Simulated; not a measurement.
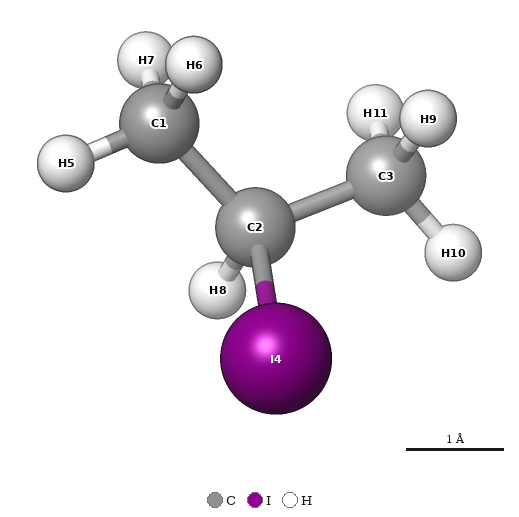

*The structure as given in the input (ball-and-stick view, seen at a tilt; atoms are numbered from 1 in the order of the input).*

Bond lengths as drawn: C–C 1.51 Å, C–H 1.09 to 1.10 Å and C–I 2.17 Å.

**Run report: C3H7I, molecular dynamics**

System: C3H7I.
Method: RKS revPBE/def2-SVP.

The geometry comes from this level: PBE0-D4/def2-TZVP. Figures and captions count atoms from 1; the log counts them from 0 in places.

### The program's output
```
Functional definition: revPBE
  name "revPBE"
  cite "Zhang & Yang, Phys. Rev. Lett. 80, 890 (1998) doi:10.1103/PhysRevLett.80.890"
  cite "Perdew, Burke & Ernzerhof, Phys. Rev. Lett. 77, 3865 (1996) doi:10.1103/PhysRevLett.77.3865"
  parameter kappa = 1.245
  parameter beta = 0.06672455060314922
  exchange = pbe_x(kappa = kappa, mu = beta*pi^2/3)
  correlation = pbe_c(beta = beta)
1196 factors; their error is unknown
mean field evaluation 1: about -11312.6437 eV, gradient 6.6e1 eV
mean field evaluation 2: about -11288.3170 eV, gradient 1.1e2 eV
mean field evaluation 4: about -11323.8708 eV, gradient 1.0e1 eV
mean field evaluation 8: about -11324.1174 eV, gradient 6.3e-2 eV
mean field evaluation 16: about -11324.0771 eV, gradient 1.4e-4 eV
mean field -11324.07711813 eV, -416.1521583560 hartree, gradient 1.4e-5 eV, S^2 0.000000; 0 other end points of the search recorded, 0 dependent functions left out
the calculation of the forces begins
reference -11324.07715795 eV, -416.1521598193 hartree; 25, 25 occupied and 78, 78 virtual orbitals, 1196 factors
md step     0: t =     0.00 fs  T =   454.5 K  F+E_penalty+E_count = -11324.07711813 eV  E_kin = 0.646300 eV  (27 SCF iters)
these checks for a lower state are left out or cut short: starts, cluster_reference, orbital_swaps, neighbouring_geometries, increment
1196 factors; their error is unknown
mean field -11323.96121669 eV, -416.1478990566 hartree, gradient 2.5e-5 eV, S^2 0.000000; 0 other end points of the search recorded, 0 dependent functions left out
the calculation of the forces begins
reference -11323.96125645 eV, -416.1479005178 hartree; 25, 25 occupied and 78, 78 virtual orbitals, 1196 factors
md step     1: t =     1.00 fs  T =   406.2 K  F+E_penalty+E_count = -11323.96121669 eV  E_kin = 0.577623 eV  (28 SCF iters)
[... from here on the SCF iterations and repeated set-up lines of each step are left out, up to the last step ...]
md step     2: t =     2.00 fs  T =   275.2 K  F+E_penalty+E_count = -11323.75309359 eV  E_kin = 0.391238 eV  (29 SCF iters)
md step     3: t =     3.00 fs  T =   275.4 K  F+E_penalty+E_count = -11323.71874485 eV  E_kin = 0.391582 eV  (29 SCF iters)
md step     4: t =     4.00 fs  T =   282.4 K  F+E_penalty+E_count = -11323.77744204 eV  E_kin = 0.401506 eV  (29 SCF iters)
md step     5: t =     5.00 fs  T =   312.3 K  F+E_penalty+E_count = -11323.79817948 eV  E_kin = 0.443991 eV  (29 SCF iters)
md step     6: t =     6.00 fs  T =   276.7 K  F+E_penalty+E_count = -11323.77175054 eV  E_kin = 0.393390 eV  (28 SCF iters)
md step     7: t =     7.00 fs  T =   263.8 K  F+E_penalty+E_count = -11323.69693689 eV  E_kin = 0.375115 eV  (30 SCF iters)
md step     8: t =     8.00 fs  T =   219.4 K  F+E_penalty+E_count = -11323.59745516 eV  E_kin = 0.311896 eV  (30 SCF iters)
md step     9: t =     9.00 fs  T =   239.0 K  F+E_penalty+E_count = -11323.61194747 eV  E_kin = 0.339765 eV  (30 SCF iters)
md step    10: t =    10.00 fs  T =   395.6 K  F+E_penalty+E_count = -11323.79896516 eV  E_kin = 0.562541 eV  (30 SCF iters)
md step    11: t =    11.00 fs  T =   516.6 K  F+E_penalty+E_count = -11323.93044576 eV  E_kin = 0.734515 eV  (30 SCF iters)
md step    12: t =    12.00 fs  T =   499.5 K  F+E_penalty+E_count = -11323.81313642 eV  E_kin = 0.710170 eV  (30 SCF iters)
md step    13: t =    13.00 fs  T =   360.5 K  F+E_penalty+E_count = -11323.62959706 eV  E_kin = 0.512583 eV  (31 SCF iters)
md step    14: t =    14.00 fs  T =   359.0 K  F+E_penalty+E_count = -11323.63017955 eV  E_kin = 0.510424 eV  (30 SCF iters)
md step    15: t =    15.00 fs  T =   440.9 K  F+E_penalty+E_count = -11323.72946637 eV  E_kin = 0.626965 eV  (30 SCF iters)
md step    16: t =    16.00 fs  T =   467.7 K  F+E_penalty+E_count = -11323.77102514 eV  E_kin = 0.665047 eV  (30 SCF iters)
md step    17: t =    17.00 fs  T =   489.8 K  F+E_penalty+E_count = -11323.75918830 eV  E_kin = 0.696362 eV  (31 SCF iters)
md step    18: t =    18.00 fs  T =   463.8 K  F+E_penalty+E_count = -11323.69669376 eV  E_kin = 0.659525 eV  (30 SCF iters)
md step    19: t =    19.00 fs  T =   353.9 K  F+E_penalty+E_count = -11323.58133948 eV  E_kin = 0.503180 eV  (30 SCF iters)
md step    20: t =    20.00 fs  T =   315.5 K  F+E_penalty+E_count = -11323.54877016 eV  E_kin = 0.448661 eV  (31 SCF iters)
md step    21: t =    21.00 fs  T =   423.2 K  F+E_penalty+E_count = -11323.68317138 eV  E_kin = 0.601673 eV  (29 SCF iters)
md step    22: t =    22.00 fs  T =   486.7 K  F+E_penalty+E_count = -11323.81815566 eV  E_kin = 0.692031 eV  (31 SCF iters)
md step    23: t =    23.00 fs  T =   460.4 K  F+E_penalty+E_count = -11323.74546709 eV  E_kin = 0.654592 eV  (31 SCF iters)
md step    24: t =    24.00 fs  T =   378.1 K  F+E_penalty+E_count = -11323.56457208 eV  E_kin = 0.537660 eV  (30 SCF iters)
md step    25: t =    25.00 fs  T =   344.8 K  F+E_penalty+E_count = -11323.55390436 eV  E_kin = 0.490312 eV  (30 SCF iters)
md step    26: t =    26.00 fs  T =   422.4 K  F+E_penalty+E_count = -11323.67330966 eV  E_kin = 0.600641 eV  (31 SCF iters)
md step    27: t =    27.00 fs  T =   463.8 K  F+E_penalty+E_count = -11323.71794909 eV  E_kin = 0.659513 eV  (31 SCF iters)
md step    28: t =    28.00 fs  T =   424.8 K  F+E_penalty+E_count = -11323.67108561 eV  E_kin = 0.604021 eV  (30 SCF iters)
md step    29: t =    29.00 fs  T =   387.3 K  F+E_penalty+E_count = -11323.59114440 eV  E_kin = 0.550630 eV  (30 SCF iters)
these checks for a lower state are left out or cut short: starts, cluster_reference, orbital_swaps, neighbouring_geometries, increment
1196 factors; their error is unknown
mean field -11323.54206114 eV, -416.1324953743 hartree, gradient 8.5e-6 eV, S^2 0.000000; 0 other end points of the search recorded, 0 dependent functions left out
the calculation of the forces begins
reference -11323.54210197 eV, -416.1324968747 hartree; 25, 25 occupied and 78, 78 virtual orbitals, 1196 factors
1196 factors; their error is unknown
mean field evaluation 256: about -11323.5863 eV, gradient 1.5e0 eV
mean field -11323.54206114 eV, -416.1324953743 hartree, gradient 1.8e-5 eV, S^2 0.000000; 1 other end points of the search recorded, 0 dependent functions left out
the calculation of the forces begins
reference -11323.54210197 eV, -416.1324968747 hartree; 25, 25 occupied and 78, 78 virtual orbitals, 1196 factors
md step    30: t =    30.00 fs  T =   389.5 K  F+E_penalty+E_count = -11323.54206114 eV  E_kin = 0.553840 eV  (31 SCF iters)
```

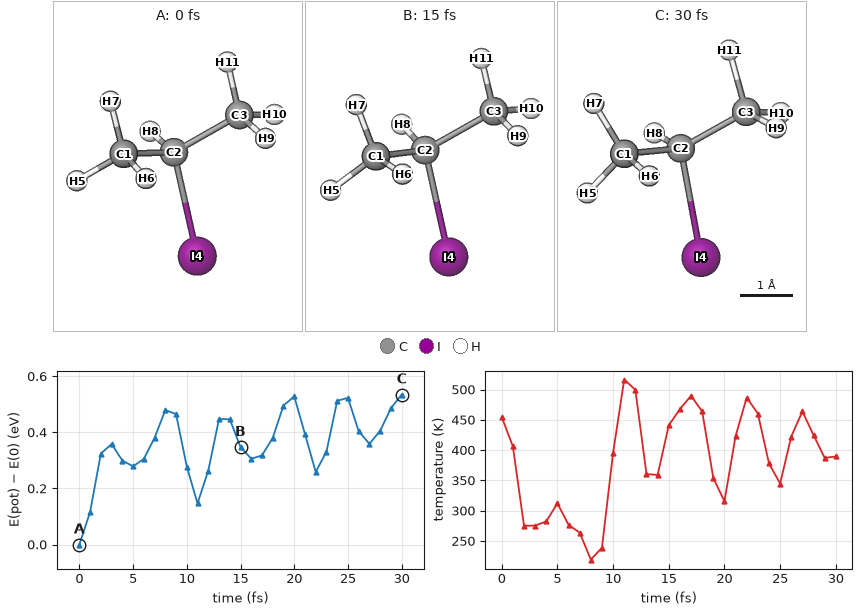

*Frames of the molecular dynamics (ball-and-stick, seen at a tilt) above the curves, on which the letters mark them.*

The trajectory kept here has 31 frames over 30 fs. The temperature starts at 455 K, ranges from 219 to 517 K and averages 420 K over the second half. The potential energy ends 0.535 eV above its first value. After an unweighted best fit of the last frame on the first, the root-mean-square displacement is 0.16 Å, and H7 has moved furthest (0.33 Å).

```
Total energy: -11323.54210197 eV, -416.1324968747 hartree
Atom 0 at    -0.038804     1.045117    -0.819489 Å, force     0.353366     0.032284     0.680651 eV/Å
Atom 1 at    -0.174715    -0.359402    -0.106067 Å, force    -0.465597     0.911977    -1.598708 eV/Å
Atom 2 at     0.410229    -0.548581     1.258393 Å, force     3.929618     0.019905    -1.573629 eV/Å
Atom 3 at    -2.394844    -0.834333    -0.111248 Å, force    -0.032154     0.014985     0.238012 eV/Å
Atom 4 at    -0.741886     1.050362    -1.668838 Å, force     0.127416     0.054530    -0.284966 eV/Å
Atom 5 at    -0.435509     1.835287    -0.110568 Å, force     0.609969    -0.267969    -0.480750 eV/Å
Atom 6 at     1.026553     1.310213    -1.232788 Å, force    -1.381603    -0.515836     0.904439 eV/Å
Atom 7 at     0.094396    -1.136958    -0.856382 Å, force     0.323639    -0.018603     0.496353 eV/Å
Atom 8 at     0.113348     0.108843     2.039597 Å, force    -0.545918     1.445475     0.807461 eV/Å
Atom 9 at     0.234100    -1.530823     1.648127 Å, force    -0.009839    -1.343049     0.253793 eV/Å
Atom 10 at     1.661660    -0.417010     1.104954 Å, force    -2.908896    -0.333700     0.557345 eV/Å
Dipole moment:     0.427617     0.099376     0.019268 e Å
```

### Trajectory as extended XYZ (Å, eV, eV/Å), 9 of the 31 frames kept, from step=0 to step=30
```
11
Properties=species:S:1:pos:R:3:forces:R:3 step=0 time_fs=0.0 energy=-11324.07712 temperature=454.5
C     0.0288    0.8799   -0.9470    0.0207  -0.0572  -0.0267
C    -0.2091   -0.4368   -0.2479    0.0963   0.1848   0.1062
C     0.4115   -0.5106    1.1263    0.0168  -0.0432  -0.0476
I    -2.3446   -0.8014   -0.0983   -0.8054  -0.1923   0.0197
H    -0.4249    0.9026   -1.9380   -0.2129   0.0498  -0.5452
H    -0.3731    1.7123   -0.3656   -0.1877   0.4690   0.2758
H     1.1078    1.0354   -1.0597    0.5420   0.1081  -0.0835
H     0.1226   -1.2696   -0.8677    0.2028  -0.4705  -0.3530
H     0.0223    0.2756    1.7765   -0.1694   0.4026   0.3748
H     0.2290   -1.4732    1.6044   -0.0592  -0.5087   0.2876
H     1.4949   -0.3712    1.0376    0.5560   0.0576  -0.0081
11
Properties=species:S:1:pos:R:3:forces:R:3 step=4 time_fs=4.0 energy=-11323.77744 temperature=282.4
C     0.0068    0.8809   -0.9089   -0.0577   0.6549  -0.7415
C    -0.2022   -0.4555   -0.2437    0.3302   0.0480  -0.6718
C     0.4356   -0.4906    1.1271   -2.4725  -1.5932   2.8860
I    -2.3473   -0.7998   -0.1047   -0.6215  -0.3194   0.0693
H    -0.4654    0.9291   -1.9227    0.1506  -0.0011   0.2938
H    -0.4108    1.7267   -0.3017    0.3839  -0.2468  -0.1967
H     1.1081    0.9711   -1.0576   -0.0763   0.4282   0.0585
H     0.1682   -1.2460   -0.9657   -0.2256   0.1993   0.8007
H    -0.0673    0.2755    1.9003    1.1661  -1.0670  -1.6533
H     0.1673   -1.5287    1.6412    0.6960   1.5848  -0.8167
H     1.5197   -0.4184    1.0989    0.7268   0.3122  -0.0283
11
Properties=species:S:1:pos:R:3:forces:R:3 step=8 time_fs=8.0 energy=-11323.59745 temperature=219.4
C    -0.0224    0.8852   -0.8900    1.4211   0.6520   0.1025
C    -0.1991   -0.4687   -0.2462    0.1634   1.3827   0.6297
C     0.4367   -0.4910    1.1637    2.9530  -0.2913  -2.3430
I    -2.3528   -0.8009   -0.1094   -0.5467  -0.4250   0.1107
H    -0.4980    0.9770   -1.8672   -0.2217  -0.0218  -0.5314
H    -0.3949    1.7192   -0.2471    0.2612  -0.1622  -0.1371
H     1.1113    0.9650   -1.0440   -0.9139   0.4131   0.0796
H     0.1808   -1.1882   -0.9734    0.1259  -0.8702   0.1373
H    -0.0091    0.1794    1.8489   -0.4769   1.8334   0.8237
H     0.1919   -1.4064    1.5956   -0.1369  -2.5862   1.0732
H     1.6566   -0.4164    1.1269   -2.6284   0.0753   0.0548
11
Properties=species:S:1:pos:R:3:forces:R:3 step=11 time_fs=11.0 energy=-11323.93045 temperature=516.6
C    -0.0362    0.8996   -0.8775   -0.0173  -0.1879  -0.2718
C    -0.1934   -0.4691   -0.2459    0.1118   1.1425   1.1010
C     0.4525   -0.5029    1.1874   -1.1663  -2.0011  -1.3819
I    -2.3580   -0.8039   -0.1121   -0.3748  -0.4553   0.0932
H    -0.5503    1.0161   -1.8451   -0.0531  -0.0899  -0.1749
H    -0.3696    1.7007   -0.2167   -0.1551   0.4346   0.3552
H     1.0328    0.9927   -1.0410    0.9173   0.4954  -0.2675
H     0.2130   -1.2048   -0.9451    0.0083  -0.6945   0.0154
H     0.0269    0.2319    1.8413   -0.4332   1.0228   0.6061
H     0.2249   -1.4951    1.6347    0.1531   0.0684   0.0958
H     1.5282   -0.4153    1.1439    1.0092   0.2651  -0.1707
11
Properties=species:S:1:pos:R:3:forces:R:3 step=15 time_fs=15.0 energy=-11323.72947 temperature=440.9
C    -0.0434    0.9181   -0.8619    0.2879   0.5573  -0.4760
C    -0.1820   -0.4509   -0.2341    0.5657  -0.5791   1.0183
C     0.4543   -0.5363    1.2206   -1.6868   0.1062   0.5771
I    -2.3666   -0.8095   -0.1140   -0.1556  -0.3897   0.0687
H    -0.6161    1.0512   -1.8223    0.2846  -0.1400   0.5327
H    -0.3312    1.7250   -0.1474   -0.1379  -0.1706  -0.1883
H     1.0287    1.0835   -1.0872    0.2151   0.0941  -0.1263
H     0.2583   -1.2826   -0.8752   -0.5874   0.6289   0.3926
H     0.0566    0.3906    1.8984    0.5876  -2.2687  -1.1520
H     0.3066   -1.6205    1.6798    0.0031   2.0929  -0.4950
H     1.5347   -0.3845    1.1376    0.6238   0.0688  -0.1518
11
Properties=species:S:1:pos:R:3:forces:R:3 step=19 time_fs=19.0 energy=-11323.58134 temperature=353.9
C    -0.0438    0.9454   -0.8522    1.6082   1.0145   0.1694
C    -0.1645   -0.4195   -0.2077   -0.1067  -0.3889   1.8297
C     0.4303   -0.5649    1.2564    3.4384   2.7864  -3.9419
I    -2.3757   -0.8163   -0.1131   -0.0521  -0.2522   0.0773
H    -0.6715    1.0921   -1.7467   -0.0516  -0.1605  -0.1011
H    -0.3239    1.7344   -0.1030   -0.0020  -0.2424  -0.3491
H     1.0470    1.1980   -1.1617   -1.1030  -0.4790   0.3774
H     0.2199   -1.2758   -0.7629    0.0092  -0.2111  -0.7536
H     0.1511    0.2769    1.8439   -0.8111   0.7859   1.2844
H     0.3952   -1.5136    1.6738   -0.6100  -2.3155   1.1775
H     1.6375   -0.3488    1.1069   -2.3193  -0.5372   0.2301
11
Properties=species:S:1:pos:R:3:forces:R:3 step=22 time_fs=22.0 energy=-11323.81816 temperature=486.7
C    -0.0351    0.9816   -0.8517    0.4376  -0.4362   0.7979
C    -0.1537   -0.3989   -0.1788   -0.6604  -0.1078   1.2230
C     0.4318   -0.5668    1.2586    0.6429  -0.0302  -2.1533
I    -2.3808   -0.8208   -0.1120    0.0403  -0.1374   0.0805
H    -0.7060    1.0985   -1.6969   -0.3526  -0.1178  -0.6194
H    -0.3372    1.7284   -0.1101   -0.1024   0.4661   0.2534
H     0.9846    1.2483   -1.1884    0.2922  -0.2337   0.0594
H     0.1861   -1.2633   -0.7373    0.2165  -0.3381  -0.8948
H     0.1590    0.2387    1.8910   -0.8757   0.9806   1.3322
H     0.4193   -1.5643    1.7154   -0.7122  -0.2161   0.0397
H     1.4954   -0.3988    1.1013    1.0737   0.1706  -0.1185
11
Properties=species:S:1:pos:R:3:forces:R:3 step=26 time_fs=26.0 energy=-11323.67331 temperature=422.4
C    -0.0202    1.0232   -0.8431   -1.8973  -0.6559   0.7328
C    -0.1545   -0.3785   -0.1314   -0.5824  -0.7370  -1.6520
C     0.4270   -0.5617    1.2433   -0.3680   0.0265   2.4542
I    -2.3879   -0.8277   -0.1111    0.0718  -0.0116   0.1466
H    -0.7615    1.0787   -1.6932    0.6052  -0.1172   0.3815
H    -0.3899    1.7712   -0.0983    0.3663   0.0809  -0.2788
H     0.9587    1.2975   -1.2325    0.8147  -0.0856   0.0525
H     0.1503   -1.2545   -0.8155   -0.1088   1.0812   0.6907
H     0.1076    0.2472    2.0676    0.3912  -1.4446  -1.6515
H     0.3534   -1.6266    1.7441   -0.2927   1.6363  -1.0425
H     1.4949   -0.4280    1.0803    1.0001   0.2269   0.1665
11
Properties=species:S:1:pos:R:3:forces:R:3 step=30 time_fs=30.0 energy=-11323.54206 temperature=389.5
C    -0.0388    1.0451   -0.8195    0.3534   0.0323   0.6807
C    -0.1747   -0.3594   -0.1061   -0.4656   0.9120  -1.5987
C     0.4102   -0.5486    1.2584    3.9296   0.0199  -1.5736
I    -2.3948   -0.8343   -0.1112   -0.0322   0.0150   0.2380
H    -0.7419    1.0504   -1.6688    0.1274   0.0545  -0.2850
H    -0.4355    1.8353   -0.1106    0.6100  -0.2680  -0.4808
H     1.0266    1.3102   -1.2328   -1.3816  -0.5158   0.9044
H     0.0944   -1.1370   -0.8564    0.3236  -0.0186   0.4964
H     0.1133    0.1088    2.0396   -0.5459   1.4455   0.8075
H     0.2341   -1.5308    1.6481   -0.0098  -1.3430   0.2538
H     1.6617   -0.4170    1.1050   -2.9089  -0.3337   0.5573
```

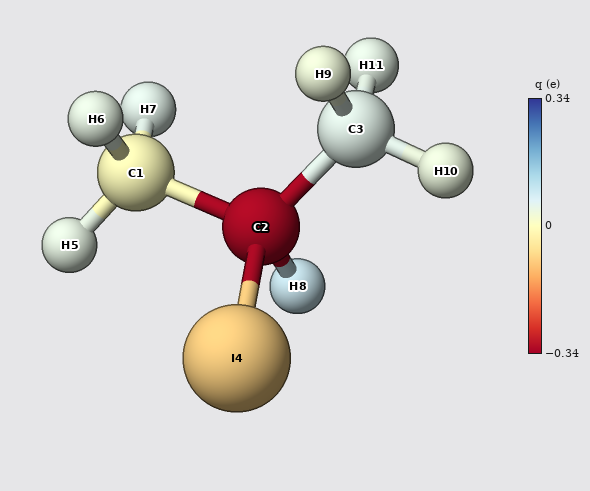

*Mulliken charges, as the colour of each atom (ball-and-stick view, seen at a tilt; atoms are numbered from 1 in the order of the input).*

By element: C −0.32 to +0.06, I −0.09 and H +0.03 to +0.09 e.

The run was set up as follows.

### Input
```yaml
crystal:
  periodic: [false, false, false]
  atoms:
    - {symbol: C, position_ang: [0.028814, 0.879912, -0.947036]}
    - {symbol: C, position_ang: [-0.209082, -0.436791, -0.247896]}
    - {symbol: C, position_ang: [0.411533, -0.510637, 1.126325]}
    - {symbol: I, position_ang: [-2.344582, -0.801415, -0.098253]}
    - {symbol: H, position_ang: [-0.424857, 0.902585, -1.937978]}
    - {symbol: H, position_ang: [-0.373106, 1.712288, -0.365609]}
    - {symbol: H, position_ang: [1.107796, 1.035377, -1.059659]}
    - {symbol: H, position_ang: [0.122634, -1.269579, -0.867655]}
    - {symbol: H, position_ang: [0.022313, 0.275630, 1.776510]}
    - {symbol: H, position_ang: [0.229013, -1.473166, 1.604367]}
    - {symbol: H, position_ang: [1.494924, -0.371202, 1.037584]}
basis:
  gaussian: {orbitals: def2-SVP}
hamiltonian: {xc: {name: revPBE}}
md: {timestep: 1 fs, n_steps: 30, ensemble: nvt_langevin, temperature: 500, initial_velocities: maxwell_boltzmann, friction: 0.01, seed: 230}
```

Run as:
```bash
dft run in.yaml --threads 4 --pin off --events-out ev --progress --plain --max-ram 10444MiB
```

### Results in brief

```json
{"quantity": "outcome", "value": "finished"}
{"quantity": "mean temperature over the second half", "value": "420 K"}
{"quantity": "trajectory", "value": "30 steps, 30 fs"}
{"quantity": "ensemble", "value": "nvt_langevin"}
{"quantity": "temperature in the input", "value": "500 K"}
{"quantity": "time step", "value": "1 fs"}
{"quantity": "potential energy (last step)", "value": "−11323.5421 eV"}
{"quantity": "SCF solution under orbital rotations (last step)", "value": "stable"}
{"quantity": "largest force (length of the vector) (last step)", "value": "4.233 eV/Å"}
{"quantity": "dipole moment (last step)", "value": "2.11 D"}
{"quantity": "hardware", "value": "4 threads of Arm Neoverse V2, 23 GiB of memory available, shared host"}
{"quantity": "wall time", "value": "28 s (CPU time 1.7 min)"}
{"quantity": "peak memory", "value": "0.15 GiB"}
```

### Notes

So short a trajectory is not equilibrated. The logged temperature at the start can lie below the typed one, since it is counted over all degrees of freedom.
